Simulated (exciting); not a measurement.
# The O K edge of Li₂CO₃ from the Bethe–Salpeter equation

Li₂CO₃ (space group P6₃/mcm, No. 193), a = 4.457 Å and c = 5.125 Å. The all-electron program exciting solved the Bethe–Salpeter equation for the O K edge on LDA bands, with 31 empty bands on 3 × 3 × 3 k-points and a Lorentzian half width of 0.45 eV. The curves differ in how much of the interaction between the excited electron and the core hole they keep.

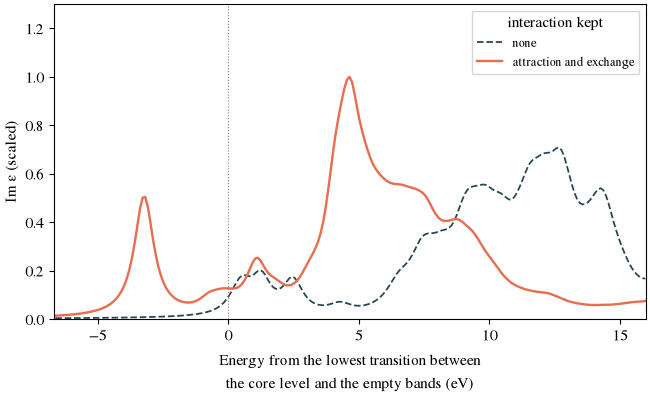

In the range drawn the curve without any interaction is highest at 12.6 eV, the one with the full interaction at 4.6 eV. Of the absorption drawn, the part below 3 eV rises from 11 to 24 %: the attraction between the electron and the hole moves weight down. The maximum at −3.2 eV lies under the onset: there the electron is bound to the core hole. On 27 k-points such energies aren't converged. Leaving out the exchange part of the interaction changes the curve by at most 8 % of its height. Small wiggles at higher energy come partly from the coarse mesh. The computed onset is no measured edge energy, so only energy differences are shown.

Wall times in the study that this comes from, which may hold more runs than are used here (exciting, LDA, LAPW, Li2CO3, 12 atoms), on shared hosts:

| run | k-mesh | empty bands | hardware | runs | wall time |
| --- | --- | --- | --- | --- | --- |
| SCF | 4×4×3 | – | 2 MPI ranks of Intel Xeon Platinum 8488C (Sapphire Rapids) | 2 | 5 to 5.1 min each |
| core-level BSE | 3×3×3 | 31 | 2 MPI ranks of Intel Xeon Platinum 8488C (Sapphire Rapids) | 1 | 28 min |
| independent-particle core spectrum, from stored matrix elements | 3×3×3 | 31 | 2 threads of Intel Xeon Platinum 8488C (Sapphire Rapids) | 1 | 1.5 s |
| core-level BSE without exchange, from stored matrix elements | 3×3×3 | 31 | 2 threads of Intel Xeon Platinum 8488C (Sapphire Rapids) | 1 | 4.5 s |

Each time is that of one step. Some steps read the files of earlier runs, which need not all be listed here.
